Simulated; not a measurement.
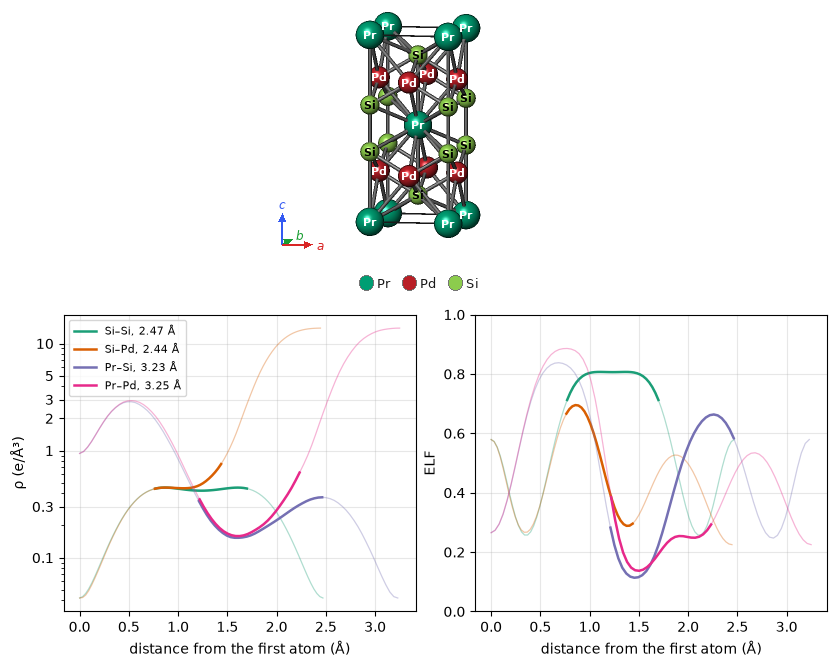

Figure 1: PrSi₂Pd₂. Valence electron density and electron localisation function along straight lines between neighbouring atoms. Thin, pale parts lie inside the atomic spheres. The structure is drawn too.

Space group I4/mmm; the SCF solution may not be the lowest one; no Hubbard U on the f states and no spin–orbit coupling; spin-polarised.

All numbers below come from Kohn-Sham DFT of a periodic cell, PBEsol, built-in PAW.

In a PAW calculation such maps are meaningful between the atoms, not at the nuclei.

```
Pr Pd Si
1.0
     4.22000    0.00000    0.00000
     0.00000    4.22000    0.00000
     0.00000    0.00000    9.87900
Pr Pd Si
2 4 4
Cartesian
  0.0000 0.0000 0.0000
  2.1100 2.1100 4.9395
  2.1100 0.0000 2.4697
  0.0000 2.1100 7.4093
  0.0000 2.1100 2.4697
  2.1100 0.0000 7.4093
  0.0000 0.0000 6.1744
  2.1100 2.1100 1.2349
  0.0000 0.0000 3.7046
  2.1100 2.1100 8.6441
```

> Compare the contacts.

Si–Si (2.47 Å): the density is about 0.42 e/Å³ at the midpoint; the ELF peaks at about 0.80 between the atoms.
Si–Pd (2.44 Å): ρ at the midpoint is about 0.48 e/Å³; the ELF peaks at about 0.70 in the valence shell of Si, 0.9 Å from its nucleus, and drops to about 0.30 between the two atoms.
Pr–Si (3.23 Å): the density is about 0.15 e/Å³ at the midpoint; the ELF peaks at about 0.65 in the valence shell of Si, 1.0 Å from its nucleus, and drops to about 0.10 between the two atoms.
Pr–Pd (3.25 Å): ρ at the midpoint is about 0.16 e/Å³; the ELF is about 0.15 at the midpoint: no localised pair shows between them.

The PBEsol single point behind this (5 atoms in its input) needed 2.8 min on 2 threads of Arm Neoverse V2, with a peak memory of 2.1 GiB. The command was `dft run input.yaml --threads 2 --pin off --max-ram 5632MiB --backend cpu --events-out ev --progress --plain --runs-dir out`. The host was shared, and the program was a development build.
